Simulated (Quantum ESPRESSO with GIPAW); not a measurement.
# Chemical-shift anisotropy of ⁸⁹Y in KY₃F₁₀

KY₃F₁₀ in the trigonal space group R3m. The magnetic shielding tensors come from a GIPAW calculation (PBEsol, Quantum ESPRESSO), after the atoms had been relaxed in the given cell. The plot shows what the Y site would give in a powder that doesn't spin, from the shielding tensor alone; couplings to other nuclei are left out, and 2.4 ppm of broadening is added. No reference line is used, so all values count from the isotropic shift.

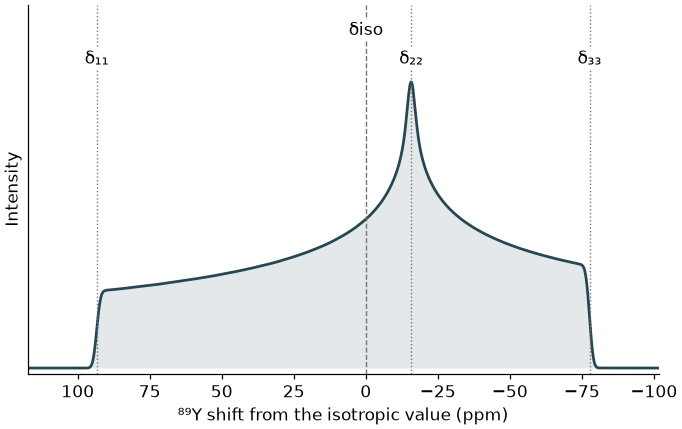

Each Y atom has seven F at 2.14 to 2.71 Å. The pattern begins at δ₁₁ = 93.4 ppm, peaks at δ₂₂ = −15.7 ppm and ends at δ₃₃ = −77.7 ppm: the shifts with the field along each of the tensor's own axes. The span is 171.1 ppm and the skew −0.28. Fast spinning at the magic angle would gather all this into one line at zero, the mean of the three. NMR of KY₃F₁₀ has been measured on another structure (Fm3̄m).

Measured cost of this study's runs, whether or not they are used above (PBEsol, KY3F10, 14 atoms, k-mesh 3×3×3, cutoff 55 Ry), all on 4 MPI ranks of Arm Neoverse V1, shared host:

| program | run | wall time |
| --- | --- | --- |
| Quantum ESPRESSO's pw.x | SCF | 70 s |
| Quantum ESPRESSO's gipaw.x | NMR shieldings | 9.2 min |

Each time is that of one step. Some steps read the files of earlier runs, which need not all be listed here.

[This study's Quantum ESPRESSO runs used a patched development version (8.0dev).]
